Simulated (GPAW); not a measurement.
# Real and imaginary parts of ε for LiBr

LiBr, cubic, space group Fm3̄m (No. 225); a = 5.501 Å. The response was computed with LDA in GPAW, with local fields in the random-phase approximation (RPA), on a mesh of 16 × 16 × 16 k-points, with Lorentzian lines of 0.20 eV full width, widened afterwards by a Gaussian of 0.37 eV to dampen the ripples of the k-mesh.

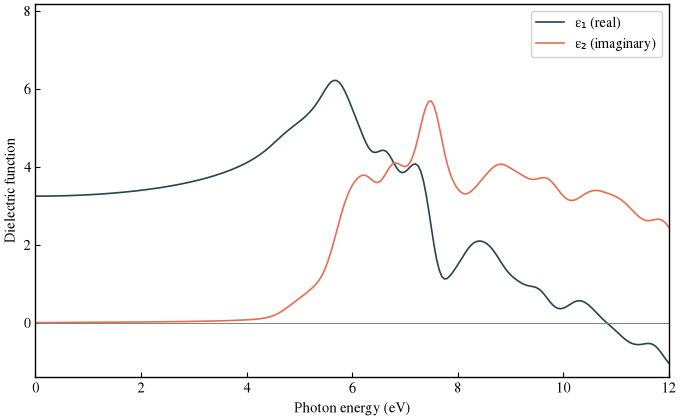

**What refractive index does the plot give for light well below the gap?** √3.24 = 1.80.

**At which photon energy is ε₂ largest?** At 7.5 eV.

Weak waves in the curves can still stem from the k-mesh. The attraction between electron and hole is left out; with a gap this wide it binds excitons that shape the first part of a measured spectrum. The gap of LDA is as a rule too small: direct transitions that show just above it here may need more energy in the real crystal.

Measured cost of this study's runs, whether or not they are used above (GPAW, LDA, LiBr, 2 atoms, cutoff 450 eV), all on 1 thread of Intel Xeon Platinum 8581C at 2.10GHz (Emerald Rapids), shared host:

| run | k-mesh | local-field cutoff | wall time |
| --- | --- | --- | --- |
| SCF | 7×7×7 | – | 2.8 s |
| states at fixed density | 16×16×16 | – | 33 s |
| dielectric function | 16×16×16 | 120 eV | 12 s |

Each time is that of one step. Some steps read the files of earlier runs, which need not all be listed here.
